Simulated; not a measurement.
**LaZn: single-point calculation**

- system: LaZn (Pm-3m, 2 atoms in the cell)
- method: DFT, LDA, paw_fr, spin-orbit coupling, Ueff = 1 eV on La f

The structure derives from an entry of the Crystallography Open Database.

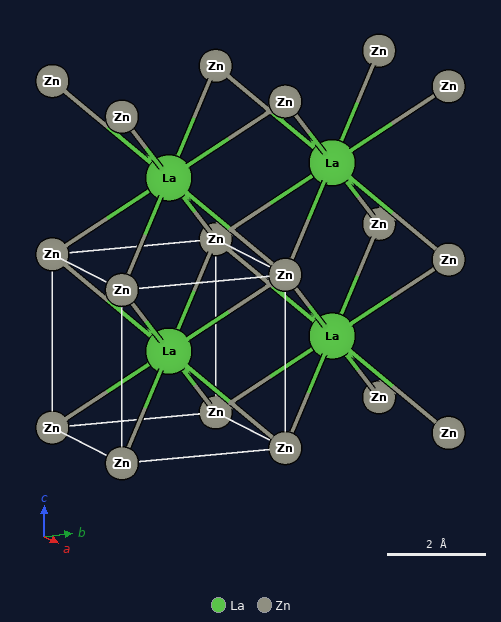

**Figure 1.** The structure as given in the input (ball-and-stick view of the cell of the calculation, repeated 1 × 2 × 2, seen slightly off an axis).

### Input
```yaml
crystal:
  lattice:
    - [3.64603546365, 0.0, 0.0]
    - [0.0, 3.64603546365, 0.0]
    - [0.0, 0.0, 3.64603546365]
  atoms:
    - { symbol: La, position: [0.5, 0.5, 0.5] }
    - { symbol: Zn, position: [0.0, 0.0, 0.0] }
kpoints:
  mp_grid: { grid: [10, 10, 10] }
scf:
  occupations: { method: fermi_dirac, width: 0.08 }
hamiltonian:
  xc: lda
  pseudopotentials: { kind: paw_fr }
  hubbard: { sites: [{ species: La, l: f, u_eff: 1.0 }], double_counting: amf }
magnetization:
  noncollinear: true
  spin_orbit: true
output:
  forces: true
  stress: true
  eigenvalues: true
  eigenstates:
    nscf_kmesh: { grid: [12, 12, 12] }
    de_dk: true
    e_range: [-14, 14]
checkpoint:
  write: ck
  write_wavefunctions: false
```

Launched with:
```bash
dft run input.yaml --threads 1 --pin off --max-ram 3072MiB --backend cpu --events-out ev --progress --plain --runs-dir out
```

### Log
```
La: projections on atomic orbitals take those of the free atom [Kr 4d10] 4f0 5s2 5p6 5d1 6s2, of charge +0.00 (hamiltonian.pseudopotentials.projection_atoms); the dataset's partial waves leave at most 8.5e-6 of an orbital's norm unspanned inside its sphere
Zn: projections on atomic orbitals take those of the free atom [Ar] 3d10 4s2, of charge +0.00 (hamiltonian.pseudopotentials.projection_atoms); the dataset's partial waves leave at most 4.3e-10 of an orbital's norm unspanned inside its sphere
Engine: dft, x86_64-unknown-linux-gnu
Pseudopotentials: kind: paw_fr
Pseudopotential: La, paw_fr, valence charge 11, recommended cutoff 420 eV (normal), La.paw#standard-fr
Pseudopotential: Zn, paw_fr, valence charge 12, recommended cutoff 420 eV (normal), Zn.paw#standard-fr
Functional definition: SPW92
  exchange = slater_x
  correlation = pw_c
non-collinear run that drives no moment, with spin-orbit: no starting moment large enough to seed its density (crystal.atoms[].spin), no starting occupations that ask for one, no magnetisation constraint and no magnetic field, so the semilocal B_xc is pinned to zero
Crystal: 2 atoms, lattice volume = 48.469 Å³
Basis set: ecut = 420 eV, 949 PW (Γ)
Bands: 32, of which v1, the nominal top of the filled ones, is band 23 counted from 1 (22 counted from 0)
Symmetry: 48 space group operations + 48 with time reversal
Magnetic group: BNS 221.93 (UNI 1595), of the structure as read, at distance tolerance 3.6e-5 Å
k-points: 56 of 1000
Projection manifold: j_resolved (fully-relativistic pseudo-atomic orbitals)
Non-local potential: La, projectors of the file, l = 0: 3, l = 1: 4, l = 2: 4, l = 3: 6
Non-local potential: Zn, projectors of the file, l = 0: 2, l = 1: 4, l = 2: 6, l = 3: 2
PAW form: soft (Blöchl's): semilocal exchange-correlation on the pseudo side does not see the compensation charge
PAW frozen core: La, regenerated for the run's functional, and the local potential with it (the file was generated under x = pbe(κ = 0.804, μ = 0.2195149727645171), c = pbe(β = 0.06672455060314922))
PAW frozen core: Zn, regenerated for the run's functional, and the local potential with it (the file was generated under x = pbe(κ = 0.804, μ = 0.2195149727645171), c = pbe(β = 0.06672455060314922))
PAW one-centre angular grid: La, 590 points (default); XC on 64 Gauss nodes
PAW one-centre angular grid: Zn, 590 points (default); XC on 64 Gauss nodes
Initial density: superposition of atomic densities (chi_scale 0.1, normalization cell, long waves kept (reshape's long-wave potential 0.00 eV rms))
Initial wavefunctions: pseudopotential atomic-orbital guess
Functional: x = slater, c = lda
SCF iter   1: F=—  HF=-9329.385279 eV  |F-HF|=—  |Δ(HF+E_count)|=         —  Δρ=1.07e-1  dr2=5.13e0  dr2_m=0.00e0 (ungated)  ethr=3.10e-3  |M|=0.00e0 ∫|m|=0.00e0 μB  |m|>n=0.0e0 m-floor=0.0e0 τ_xc=0.0e0  β_m=0.30  ⟨swp⟩=6.1  Hψ=10374  notcnv=0
preconditioner: auto → none  [metal: Δε(μ)=0.047 eV  Ē_g=8.270 eV  σ=0.080 eV  W_gap=0.15  n_scr=6 (ndim 8)  ℏωp=24.4 eV  f_vac=0.000  D(μ)=1.80/eV (n_scr^D=18)  sad-step TF]
SCF iter   2: F=—  HF=-9328.456619 eV  |F-HF|=—  |Δ(HF+E_count)|=   9.29e-1  Δρ=2.43e-2  dr2=5.46e-1  dr2_m=0.00e0 (ungated)  ethr=3.10e-3  |M|=0.00e0 ∫|m|=0.00e0 μB  |m|>n=0.0e0 m-floor=0.0e0 τ_xc=0.0e0  β_m=0.32  ⟨swp⟩=3.1  Hψ=3876  notcnv=0
SCF iter   3: F=—  HF=-9328.199257 eV  |F-HF|=—  |Δ(HF+E_count)|=   2.57e-1  Δρ=1.21e-2  dr2=9.59e-2  dr2_m=0.00e0 (ungated)  ethr=2.38e-3  |M|=0.00e0 ∫|m|=0.00e0 μB  |m|>n=0.0e0 m-floor=0.0e0 τ_xc=0.0e0  β_m=0.45  ⟨swp⟩=3.7  Hψ=3471  notcnv=0
SCF iter   4: F=—  HF=-9328.136029 eV  |F-HF|=—  |Δ(HF+E_count)|=   6.32e-2  Δρ=4.40e-3  dr2=2.74e-3  dr2_m=0.00e0 (ungated)  ethr=4.17e-4  |M|=0.00e0 ∫|m|=0.00e0 μB  |m|>n=0.0e0 m-floor=0.0e0 τ_xc=0.0e0  β_m=0.52  ⟨swp⟩=3.1  Hψ=3422  notcnv=0
SCF iter   5: F=—  HF=-9328.142097 eV  |F-HF|=—  |Δ(HF+E_count)|=   6.07e-3  Δρ=3.51e-3  dr2=2.85e-3  dr2_m=0.00e0 (ungated)  ethr=1.19e-5  |M|=0.00e0 ∫|m|=0.00e0 μB  |m|>n=0.0e0 m-floor=0.0e0 τ_xc=0.0e0  β_m=0.72  ⟨swp⟩=2.0  Hψ=2776  notcnv=0
SCF iter   6: F=—  HF=-9328.143693 eV  |F-HF|=—  |Δ(HF+E_count)|=   1.60e-3  Δρ=8.96e-4  dr2=2.65e-4  dr2_m=0.00e0 (ungated)  ethr=1.19e-5  |M|=0.00e0 ∫|m|=0.00e0 μB  |m|>n=0.0e0 m-floor=0.0e0 τ_xc=0.0e0  β_m=0.73  ⟨swp⟩=2.0  Hψ=2712  notcnv=0
SCF iter   7: F=—  HF=-9328.143607 eV  |F-HF|=—  |Δ(HF+E_count)|=   8.51e-5  Δρ=1.82e-4  dr2=1.11e-5  dr2_m=0.00e0 (ungated)  ethr=1.15e-6  |M|=0.00e0 ∫|m|=0.00e0 μB  |m|>n=0.0e0 m-floor=0.0e0 τ_xc=0.0e0  β_m=0.86  ⟨swp⟩=2.0  Hψ=2352  notcnv=0
SCF iter   8: F=—  HF=-9328.143603 eV  |F-HF|=—  |Δ(HF+E_count)|=   3.96e-6  Δρ=3.51e-5  dr2=5.97e-7  dr2_m=0.00e0 (ungated)  ethr=4.81e-8  |M|=0.00e0 ∫|m|=0.00e0 μB  |m|>n=0.0e0 m-floor=0.0e0 τ_xc=0.0e0  β_m=0.79  ⟨swp⟩=2.0  Hψ=2776  notcnv=0
SCF iter   9: F=—  HF=-9328.143604 eV  |F-HF|=—  |Δ(HF+E_count)|=   1.85e-7  Δρ=1.09e-5  dr2=4.79e-8  dr2_m=0.00e0 (ungated)  ethr=2.59e-9  |M|=0.00e0 ∫|m|=0.00e0 μB  |m|>n=0.0e0 m-floor=0.0e0 τ_xc=0.0e0  β_m=0.89  ⟨swp⟩=2.0  Hψ=2797  notcnv=0
SCF iter  10: F=—  HF=-9328.143604 eV  |F-HF|=—  |Δ(HF+E_count)|=   1.38e-8  Δρ=7.43e-7  dr2=1.87e-10  dr2_m=0.00e0 (ungated)  ethr=2.08e-10  |M|=0.00e0 ∫|m|=0.00e0 μB  |m|>n=0.0e0 m-floor=0.0e0 τ_xc=0.0e0  β_m=0.88  ⟨swp⟩=2.0  Hψ=2747  notcnv=0
SCF iter  11: F=-9328.143604 eV  HF=-9328.143604 eV  |F-HF|=1.82e-12  |Δ(HF+E_count)|=  3.82e-11  Δρ=3.99e-8  dr2=4.33e-13  dr2_m=0.00e0 (ungated)  ethr=1.00e-12  |M|=0.00e0 ∫|m|=0.00e0 μB  |m|>n=0.0e0 m-floor=0.0e0 τ_xc=0.0e0  ⟨swp⟩=5.3  Hψ=9630  notcnv=0
SCF 1 converged in 11 iterations: F = -9328.143604 eV  dr2 = 4.33e-13
  greatest PAW one-centre occupation: 0.983 electrons in one spin orbital (limit 2), on the Zn atom at site 1 (counted from 0), in its partial waves of l = 2
```

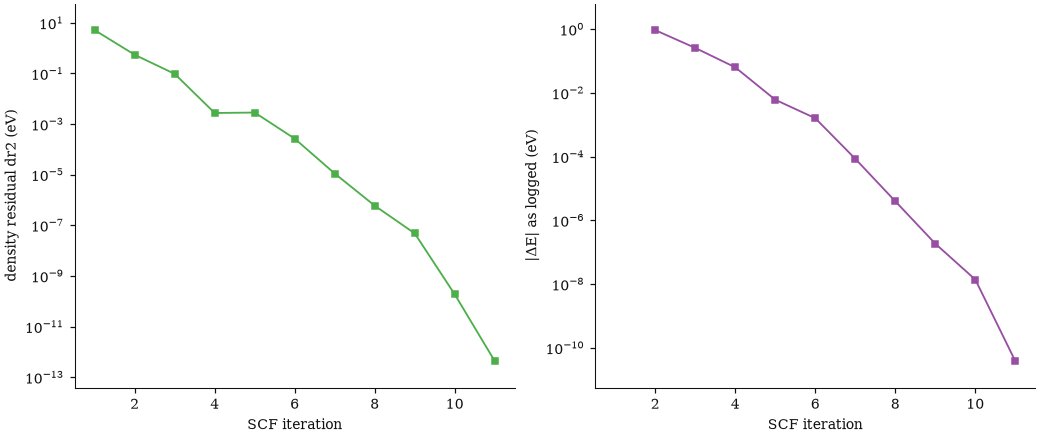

**Figure 2.** Convergence of the self-consistent field: density residual dr2 and size of the energy change against the SCF iteration. The residual falls almost steadily, with no more than small rises.

```
NSCF: frozen V_eff on 84 k-points
SCF converged after 11 iterations
Magnetization: |M| = 0.0000 μB,  M = (+0.0000, +0.0000, +0.0000) μB
Absolute magnetization: 0.0000 μB (∫|m|)
  site 0: m = (+0.0000, +0.0000, +0.0000) μB, |m| = 0.0000 μB  (R = 1.30 Å)
  site 1: m = (+0.0000, +0.0000, +0.0000) μB, |m| = 0.0000 μB  (R = 1.30 Å)
Free energy (F): -9328.143604 eV
Harris-Foulkes:  -9328.143604 eV  (|F-HF|=1.82e-12)
Internal energy: -9328.102190 eV  (E = F + TS)
E sigma→0 (E₀):  -9328.122897 eV
Entropy (-TS):   -0.041413 eV (-20.707 meV/atom)
Fermi energy:    11.599860 eV
--- Per-component energies (eV) ---
  E_band       = 21.332579
  E_kinetic    = 326.140955
  E_local      = -2021.027301  (includes V_loc(G=0)·N_el)
  E_nonlocal   = 710.684849
  E_hartree    = 832.696490
  E_xc         = -275.404524
  E_vxc        = -202.711576  (∫ρ·V_xc dr)
  E_hubbard    = -0.000292  (on-site DFT+U / exact-exchange correction)
  E_vhub       = -0.000585  (the Hubbard potential's part of the band-sum identity)
  E_paw        = -7000.268089  (= ΣΔE_a)
  E_vpaw       = -457.146401  (= ΣTr[D̂ρ^β])
  E_aug_tail   = -0.000364  (compensation charges beyond the density's cutoff)
  E_ewald      = -1902.809982
  E_core_change = 1.886069  (= ΣΔE_core)
  E_smearing   = -0.041413  (= −TS)
  E_closure    = 0.000000  (closes the sum)
  Σ components = -9328.143604   (vs F -9328.143604, Δ=0.00e0)
DFT+U double counting: amf (around mean field; hamiltonian.hubbard.double_counting)
--- Hubbard shell moments (per corrected site; Tr N, ν in electrons; μ in μ_B) ---
  shell 0: Tr N=0.1857  μ_S=(-0.0000, -0.0000, +0.0000)  μ_L=(-0.0000, -0.0000, +0.0000)  μ=(-0.0000, -0.0000, +0.0000)  ν=0.0016 (axis n/a)
--- Forces (eV/Å), atoms counted from 1 ---
  atom   1  La    -0.00000000     0.00000000     0.00000000
  atom   2  Zn     0.00000000     0.00000000     0.00000000
  max |Σ_I F_I| component: 5.89e-28 eV/Å
--- Stress (GPa, compression-positive) ---
       -0.026543       0.000000       0.000000
        0.000000      -0.026543       0.000000
        0.000000       0.000000      -0.026543
  P = ⅓ Tr σ = -0.0265 GPa (-0.265 kbar)
--- Band table (eV; the first three rows and the last of 56) ---
  k-point 0: bands = ["-21.0394", "-21.0394", "-6.0815", "-6.0815", "-3.5307", "-3.5307", "-3.5307", "-3.5307", "4.2176", "4.2176", "4.2176", "4.2176", "4.5728", "4.5728", "4.5728", "4.5728", "4.6614", "4.6614", "5.3224", "5.3224", "11.1239", "11.1239", "11.1239", "11.1239", "13.3577", "13.3577", "13.3577", "13.3577", "13.4745", "13.4745", "13.4933", "13.4933"]
  k-point 1: bands = ["-21.0303", "-21.0303", "-6.1074", "-6.1074", "-3.6150", "-3.6150", "-3.5205", "-3.5205", "4.2215", "4.2215", "4.2329", "4.2329", "4.5760", "4.5760", "4.5813", "4.5813", "4.6628", "4.6628", "5.5063", "5.5063", "11.1623", "11.1623", "11.2343", "11.2343", "13.2857", "13.2857", "13.3491", "13.3491", "13.4260", "13.4260", "13.4914", "13.4914"]
  k-point 2: bands = ["-21.0063", "-21.0063", "-6.1833", "-6.1833", "-3.8112", "-3.8112", "-3.4936", "-3.4936", "4.2319", "4.2319", "4.2684", "4.2684", "4.5847", "4.5847", "4.6064", "4.6064", "4.6669", "4.6669", "6.0073", "6.0073", "11.2702", "11.2702", "11.3184", "11.3184", "13.1064", "13.1064", "13.3022", "13.3022", "13.3148", "13.3148", "13.4836", "13.4836"]
  k-point 55: bands = ["-20.7622", "-20.7622", "-6.6685", "-6.6685", "-4.3255", "-4.3255", "-4.3255", "-4.3255", "4.3720", "4.3720", "4.3720", "4.3720", "4.6523", "4.6523", "4.7669", "4.7669", "4.7669", "4.7669", "9.2501", "9.2501", "9.2620", "9.2620", "9.2620", "9.2620", "9.9067", "9.9067", "13.5465", "13.5465", "13.5465", "13.5465", "13.7229", "13.7229"]
Occupation matrices written to [file]
--- Fermi surface from the table of eigenstates, both spin states counted (twice the sheets' area in a run without spin) ---
  How far the three rows differ hints at the mesh's error and does not bound it.
  reading                E - E_F (eV)   area (Å⁻²)  resistivity times mean free path along x, y, z (Ω·m²), under one mean free path over the surface
  by tetrahedra               -0.0055       29.307  1.0431e-15  1.0431e-15  1.0431e-15
  by the states' slopes       -0.0054       29.059  1.0520e-15  1.0520e-15  1.0520e-15
  on every second point       -0.0122       29.316  1.0428e-15  1.0428e-15  1.0428e-15
```

### Summary

```csv
quantity,value
outcome,converged
space group (tolerance 0.01 Å),Pm-3m (221)
electrons treated,23
free energy,−9328.1436 eV
Fermi energy,11.600 eV
net moment of the cell,0.00 μB
integrated absolute moment,0.00 μB
pressure,−0.03 GPa
largest force (length of the vector),under 0.001 eV/Å
hardware,"1 thread of Intel Xeon (Sapphire Rapids), 64 GiB of memory available, shared host"
wall time,51 s
peak memory,0.78 GiB
```

### Notes

Settings chosen away from the usual ones: hamiltonian.hubbard = {"sites": [{"species": "La", "l": "f", "u_eff": 1.0}], "double_counting": "amf"}.
